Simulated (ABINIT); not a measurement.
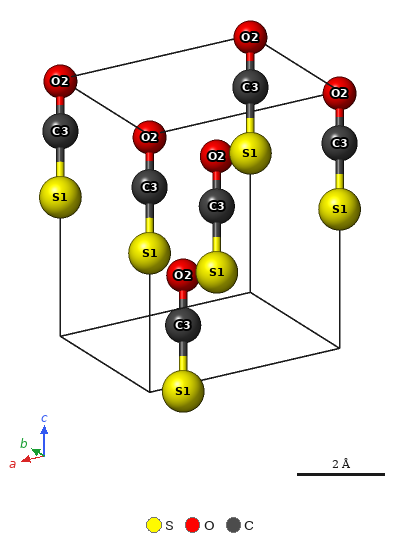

*The input geometry (ball-and-stick view of the cell 3 times as large as that of the calculation, set on its symmetry axes, seen at an oblique angle; atoms are numbered from 1 in the order of the input). An atom can appear more than once, as a periodic image.*

Near neighbours in the periodic cell (some may lie outside the picture): S has 1 C at 1.56 Å; O has 1 C at 1.18 Å; C has 1 O at 1.18 Å and 1 S at 1.56 Å.

**CSO: dielectric calculation (part 1 of 3)**

- system: CSO (3 atoms in the cell)
- method: Kohn-Sham DFT of a periodic cell, LDA, PseudoDojo NC SR LDA v0.4 stringent, no spin polarisation (ABINIT 10.8.3)

The structure derives from a Materials Project entry.

Output
```
.Version 10.8.3 of ABINIT
 DATASET    1 : space group R3 m (#160); Bravais hR (rhombohedral)
================================================================================
 Values of the parameters that define the memory need for DATASET  1.
     intxc =       0    ionmov =       0      iscf =       7    lmnmax =       6
     lnmax =       6     mgfft =      48  mpssoang =       3    mqgrid =    3001
     natom =       3  nloc_mem =       1    nspden =       1   nspinor =       1
    nsppol =       1      nsym =       6    n1xccc =    2501    ntypat =       3
    occopt =       1   xclevel =       1
       mpw =        6688          nfft =      110592          nkpt =          13
================================================================================
================================================================================

 DATASET    2 : space group R3 m (#160); Bravais hR (rhombohedral)
================================================================================
 Values of the parameters that define the memory need for DATASET  2 (RF).
     intxc =       0      iscf =      -3    lmnmax =       6     lnmax =       6
     mgfft =      48  mpssoang =       3    mqgrid =    3001     natom =       3
  nloc_mem =       1    nspden =       1   nspinor =       1    nsppol =       1
      nsym =       6    n1xccc =    2501    ntypat =       3    occopt =       1
   xclevel =       1
      nfft =      110592          nkpt =          36
================================================================================
================================================================================

 DATASET    3 : space group R3 m (#160); Bravais hR (rhombohedral)
================================================================================
 Values of the parameters that define the memory need for DATASET  3 (RF).
     intxc =       0      iscf =       7    lmnmax =       6     lnmax =       6
     mgfft =      48  mpssoang =       3    mqgrid =    3001     natom =       3
  nloc_mem =       1    nspden =       1   nspinor =       1    nsppol =       1
      nsym =       6    n1xccc =    2501    ntypat =       3    occopt =       1
   xclevel =       1
      nfft =      110592          nkpt =          36
================================================================================
================================================================================

--------------------------------------------------------------------------------
------------- Echo of variables that govern the present computation ------------
--------------------------------------------------------------------------------
 -outvars: echo values of preprocessed input variables --------
            acell      8.1415803609E+00  8.1415803609E+00  8.1415803609E+00 Bohr
              amu      3.20660000E+01  1.59994000E+01  1.20110000E+01
           diemac      6.00000000E+00
             ecut      4.20000000E+01 Hartree
           getddk1          0
           getddk2          0
           getddk3          2
           getwfk1          0
           getwfk2          1
           getwfk3          1
             iscf1          7
             iscf2         -3
             iscf3          7
              ixc           7
           jdtset        1    2    3
           kptopt1          1
           kptopt2          2
           kptopt3          2
         kptrlatt        4    0    0      0    4    0      0    0    4
          kptrlen      3.25663214E+01
            natom           3
            nband1          8
            nband2          8
            nband3          8
           ndtset           3
            ngfft          48      48      48
             nkpt1         13
             nkpt2         36
             nkpt3         36
             nqpt1          0
             nqpt2          1
             nqpt3          1
            nstep          80
             nsym           6
           ntypat           3
        optdriver1          0
        optdriver2          1
        optdriver3          1
           prtden           0
        prtebands           0
           prteig           0
            prtwf1          1
            prtwf2          1
            prtwf3          0
           rfelfd1          0
           rfelfd2          2
           rfelfd3          3
            rprim      7.6456128220E-01  4.4141966210E-01  4.6967512990E-01
                      -7.6456128220E-01  4.4141966210E-01  4.6967512990E-01
                       0.0000000000E+00 -8.8283932420E-01  4.6967512990E-01
          spgroup         160
           tolvrs1     1.00000000E-15
           tolvrs2     0.00000000E+00
           tolvrs3     1.00000000E-10
           tolwfr1     0.00000000E+00
           tolwfr2     1.00000000E-18
           tolwfr3     0.00000000E+00
            typat      1  2  3
           xangst      6.7001124471E-17  8.7698271471E-17  3.2841965580E+00
                      -8.4966661983E-17 -1.1528728594E-16  6.0189164921E+00
                      -5.4100368228E-16 -2.1388080512E-16  4.8425029148E+00
            xcart      1.2661377538E-16  1.6572571480E-16  6.2062320382E+00
                      -1.6056372098E-16 -2.1786139622E-16  1.1374103745E+01
                      -1.0223487926E-15 -4.0417614527E-16  9.1510042728E+00
             xred      5.4100400000E-01  5.4100400000E-01  5.4100400000E-01
                       9.9149300000E-01  9.9149300000E-01  9.9149300000E-01
                       7.9770300000E-01  7.9770300000E-01  7.9770300000E-01
            znucl       16.00000    8.00000    6.00000

================================================================================

 chkinp: Checking input parameters for consistency, jdtset=   1.

 chkinp: Checking input parameters for consistency, jdtset=   2.

 chkinp: Checking input parameters for consistency, jdtset=   3.

================================================================================
== DATASET  1 ==================================================================

--- !DatasetInfo
iteration_state: {dtset: 1, }
dimensions: {natom: 3, nkpt: 13, mband: 8, nsppol: 1, nspinor: 1, nspden: 1, mpw: 6688, }
cutoff_energies: {ecut:  42.0, pawecutdg:  -1.0, }
electrons: {nelect:   1.60000000E+01, charge:   0.00000000E+00, occopt:   1.00000000E+00, tsmear:   1.00000000E-02, }
meta: {optdriver: 0, ionmov: 0, optcell: 0, iscf: 7, paral_kgb: 0, }
...

 Exchange-correlation functional for the present dataset will be:
  LDA: Perdew-Wang 92 LSD fit to Ceperley-Alder data - ixc=7
  J.P.Perdew and Y.Wang, PRB 45, 13244 (1992)

 Real(R)+Recip(G) space primitive vectors, cartesian coordinates (Bohr,Bohr^-1):
 R(1)=  6.2247371  3.5938537  3.8238978  G(1)=  0.0803247  0.0463755  0.0871711
 R(2)= -6.2247371  3.5938537  3.8238978  G(2)= -0.0803247  0.0463755  0.0871711
 R(3)=  0.0000000 -7.1877073  3.8238978  G(3)=  0.0000000 -0.0927509  0.0871711
 Unit cell volume ucvol=  5.1326179E+02 bohr^3
 Angles (23,13,12)=  9.97359550E+01  9.97359550E+01  9.97359550E+01 degrees

 getcut: wavevector=  0.0000  0.0000  0.0000  ngfft=  48  48  48
         ecut(hartree)=     42.000   => boxcut(ratio)=   2.02091

--- Pseudopotential description ------------------------------------------------
- pspini: atom type   1  psp file is ./S.upf
  16.00000   6.00000  180309                  znucl, zion, pspdat
12 -1012 2 -1 1132                            pspcod,pspxc,lmax,lloc,mmax
     nproj     2     2     2

- pspini: atom type   2  psp file is ./O.upf
   8.00000   6.00000  201201                  znucl, zion, pspdat
12 -1012 2 -1 926                             pspcod,pspxc,lmax,lloc,mmax
     nproj     2     2     1

- pspini: atom type   3  psp file is ./C.upf
   6.00000   4.00000  180309                  znucl, zion, pspdat
12 -1012 1 -1 1234                            pspcod,pspxc,lmax,lloc,mmax
     nproj     2     2     0

   3.07884153E+02                                ecore*ucvol(ha*bohr**3)
--------------------------------------------------------------------------------

================================================================================

--- !BeginCycle
iteration_state: {dtset: 1, }
solver: {iscf: 7, nstep: 80, nline: 4, wfoptalg: 0, }
tolerances: {tolvrs: 1.00E-15, }
...

     iter   Etot(hartree)      deltaE(h)  residm     vres2
 ETOT  1  -33.430532006874    -3.343E+01 9.601E-02 1.789E+02
 ETOT  2  -33.515533938948    -8.500E-02 3.424E-04 3.637E+02
 ETOT  3  -33.565938934916    -5.040E-02 7.679E-04 1.009E+01
 ETOT  4  -33.563840326408     2.099E-03 6.064E-05 2.325E+01
 ETOT  5  -33.567398646616    -3.558E-03 1.143E-04 2.326E+00
 ETOT  6  -33.567738831792    -3.402E-04 9.244E-06 3.901E-02
 ETOT  7  -33.567747733992    -8.902E-06 2.532E-07 5.277E-03
 ETOT  8  -33.567748388093    -6.541E-07 3.310E-08 1.874E-04
 ETOT  9  -33.567748426110    -3.802E-08 5.457E-10 2.163E-05
 ETOT 10  -33.567748428162    -2.052E-09 3.388E-11 5.054E-06
 ETOT 11  -33.567748428774    -6.118E-10 2.449E-11 6.004E-07
 ETOT 12  -33.567748428852    -7.755E-11 1.641E-12 2.508E-08
 ETOT 13  -33.567748428856    -4.370E-12 2.483E-13 2.957E-09
 ETOT 14  -33.567748428856    -2.984E-13 9.796E-15 8.658E-11
 ETOT 15  -33.567748428856    -2.061E-13 7.259E-16 1.383E-11
 ETOT 16  -33.567748428856     1.421E-14 1.584E-17 3.966E-12
 ETOT 17  -33.567748428857    -1.350E-13 1.371E-17 1.390E-13
 ETOT 18  -33.567748428856     7.532E-13 2.079E-19 1.260E-14
 ETOT 19  -33.567748428857    -9.237E-13 4.710E-20 7.400E-16

 At SCF step   19       vres2   =  7.40E-16 < tolvrs=  1.00E-15 =>converged.

 Cartesian components of stress tensor (hartree/bohr^3)
  sigma(1 1)=  3.23403493E-05  sigma(3 2)=  0.00000000E+00
  sigma(2 2)=  3.23403492E-05  sigma(3 1)=  0.00000000E+00
  sigma(3 3)=  1.65859904E-04  sigma(2 1)=  0.00000000E+00

--- !ResultsGS
iteration_state: {dtset: 1, }
comment   : Summary of ground state results
lattice_vectors:
- [  6.2247371,   3.5938537,   3.8238978, ]
- [ -6.2247371,   3.5938537,   3.8238978, ]
- [  0.0000000,  -7.1877073,   3.8238978, ]
lattice_lengths: [   8.14158,    8.14158,    8.14158, ]
lattice_angles: [ 99.736,  99.736,  99.736, ] # degrees, (23, 13, 12)
lattice_volume:   5.1326179E+02
convergence: {deltae: -9.237E-13, res2:  7.400E-16, residm:  4.710E-20, diffor: null, }
etotal    :  -3.35677484E+01
entropy   :   0.00000000E+00
fermie    :  -1.09534779E-01
cartesian_stress_tensor: # hartree/bohr^3
- [  3.23403493E-05,   0.00000000E+00,   0.00000000E+00, ]
- [  0.00000000E+00,   3.23403492E-05,   0.00000000E+00, ]
- [  0.00000000E+00,   0.00000000E+00,   1.65859904E-04, ]
pressure_GPa:  -2.2609E+00
xred      :
- [  5.4100E-01,   5.4100E-01,   5.4100E-01,  S]
- [  9.9149E-01,   9.9149E-01,   9.9149E-01,  O]
- [  7.9770E-01,   7.9770E-01,   7.9770E-01,  C]
cartesian_forces: # hartree/bohr
- [  4.35702962E-19,   4.84728186E-19,   3.03656029E-03, ]
- [ -4.23489609E-19,   3.61485903E-19,  -2.46158778E-02, ]
- [ -1.22133528E-20,  -8.46214089E-19,   2.15793175E-02, ]
force_length_stats: {min:   3.03656029E-03, max:   2.46158778E-02, mean:   1.64105852E-02, }
...

 Integrated electronic density in atomic spheres:
 ------------------------------------------------
 Atom  Sphere_radius  Integrated_density
    1        2.00000          4.02221055
    2        2.00000          6.50253335
    3        2.00000          5.08621617
================================================================================

 ----iterations are completed or convergence reached----

 Mean square residual over all n,k,spin=   24.445E-21; max=  47.097E-21
 reduced coordinates (array xred) for    3 atoms
       0.541004000000      0.541004000000      0.541004000000
       0.991493000000      0.991493000000      0.991493000000
       0.797703000000      0.797703000000      0.797703000000
 rms dE/dt=  7.2581E-02; max dE/dt=  9.4129E-02; dE/dt below (all hartree)
    1      -0.011610875549     -0.011610875549     -0.011610875549
    2       0.094129221891      0.094129221891      0.094129221891
    3      -0.082516484242     -0.082516484242     -0.082516484242

 cartesian coordinates (angstrom) at end:
    1      0.00000000000000     0.00000000000000     3.28419655798487
    2     -0.00000000000000    -0.00000000000000     6.01891649205199
    3     -0.00000000000000    -0.00000000000000     4.84250291475517

 cartesian forces (hartree/bohr) at end:
    1      0.00000000000000     0.00000000000000     0.00303656028879
    2     -0.00000000000000     0.00000000000000    -0.02461587777176
    3     -0.00000000000000    -0.00000000000000     0.02157931748297
 frms,max,avg= 1.0958655E-02 2.4615878E-02   0.000E+00  0.000E+00 -1.623E-07 h/b

 cartesian forces (eV/Angstrom) at end:
    1      0.00000000000000     0.00000000000000     0.15614620817219
    2     -0.00000000000000     0.00000000000000    -1.26579932862704
    3     -0.00000000000000    -0.00000000000000     1.10965312045485
 frms,max,avg= 5.6351670E-01 1.2657993E+00   0.000E+00  0.000E+00 -8.347E-06 e/A
 length scales=  8.141580360898  8.141580360898  8.141580360898 bohr
              =  4.308338784800  4.308338784800  4.308338784800 angstroms
 Fermi (or HOMO) energy (hartree) =  -0.10953   Average Vxc (hartree)=  -0.26829
 Eigenvalues (hartree) for nkpt=  13  k points:
 kpt#   1, nband=  8, wtk=  0.01563, kpt=  0.0000  0.0000  0.0000 (reduced coord)
  -0.87657   -0.59786   -0.34168   -0.26250   -0.26250   -0.25798   -0.11467   -0.11467
 prteigrs : prtvol=0 or 1, do not print more k-points.

--- !EnergyTerms
iteration_state     : {dtset: 1, }
comment             : Components of total free energy in Hartree
kinetic             :  1.89208096784059E+01
hartree             :  1.30278701922341E+01
xc                  : -9.22835407657676E+00
Ewald energy        : -1.59862173074104E+01
psp_core            :  5.99857930353663E-01
local_psp           : -3.94248796716079E+01
non_local_psp       : -1.47683517425550E+00
total_energy        : -3.35677484288568E+01
total_energy_eV     : -9.13424967905543E+02
band_energy         : -5.70480410781535E+00
...

 Cartesian components of stress tensor (hartree/bohr^3)
  sigma(1 1)=  3.23403493E-05  sigma(3 2)=  0.00000000E+00
  sigma(2 2)=  3.23403492E-05  sigma(3 1)=  0.00000000E+00
  sigma(3 3)=  1.65859904E-04  sigma(2 1)=  0.00000000E+00

-Cartesian components of stress tensor (GPa)         [Pressure= -2.2609E+00 GPa]
- sigma(1 1)=  9.51485925E-01  sigma(3 2)=  0.00000000E+00
- sigma(2 2)=  9.51485924E-01  sigma(3 1)=  0.00000000E+00
- sigma(3 3)=  4.87976686E+00  sigma(2 1)=  0.00000000E+00

================================================================================
== DATASET  2 ==================================================================

--- !DatasetInfo
iteration_state: {dtset: 2, }
dimensions: {natom: 3, nkpt: 36, mband: 8, nsppol: 1, nspinor: 1, nspden: 1, mpw: 6714, }
cutoff_energies: {ecut:  42.0, pawecutdg:  -1.0, }
electrons: {nelect:   1.60000000E+01, charge:   0.00000000E+00, occopt:   1.00000000E+00, tsmear:   1.00000000E-02, }
meta: {optdriver: 1, rfelfd: 2, }
...

 mkfilename : getwfk/=0, take file _WFK from output of DATASET   1.

 Exchange-correlation functional for the present dataset will be:
  LDA: Perdew-Wang 92 LSD fit to Ceperley-Alder data - ixc=7
  J.P.Perdew and Y.Wang, PRB 45, 13244 (1992)

 Real(R)+Recip(G) space primitive vectors, cartesian coordinates (Bohr,Bohr^-1):
 R(1)=  6.2247371  3.5938537  3.8238978  G(1)=  0.0803247  0.0463755  0.0871711
 R(2)= -6.2247371  3.5938537  3.8238978  G(2)= -0.0803247  0.0463755  0.0871711
 R(3)=  0.0000000 -7.1877073  3.8238978  G(3)=  0.0000000 -0.0927509  0.0871711
 Unit cell volume ucvol=  5.1326179E+02 bohr^3
 Angles (23,13,12)=  9.97359550E+01  9.97359550E+01  9.97359550E+01 degrees
 setup1 : take into account q-point for computing boxcut.

 getcut: wavevector=  0.0000  0.0000  0.0000  ngfft=  48  48  48
         ecut(hartree)=     42.000   => boxcut(ratio)=   2.02091
--------------------------------------------------------------------------------

 ==>  initialize data related to q vector <==

 The list of irreducible perturbations for this q vector is:
    1)    idir= 1    ipert=   4
    2)    idir= 2    ipert=   4
    3)    idir= 3    ipert=   4

================================================================================

--------------------------------------------------------------------------------
 Perturbation wavevector (in red.coord.)   0.000000  0.000000  0.000000
 Perturbation : derivative vs k along direction   1
 The set of symmetries contains only one element for this perturbation.
 symkpt : not enough symmetry to change the number of k points.

--------------------------------------------------------------------------------

--------------------------------------------------------------------------------

 Initialisation of the first-order wave-functions :
  ireadwf=   0

--- !BeginCycle
iteration_state: {dtset: 2, }
solver: {iscf: -3, nstep: 80, nline: 4, wfoptalg: 0, }
tolerances: {tolwfr: 1.00E-18, }
...
```

The ABINIT run behind this (3 atoms in its input) took 5.7 min of wall time on one thread of Arm Neoverse V1. The host was shared, so the time is rough.
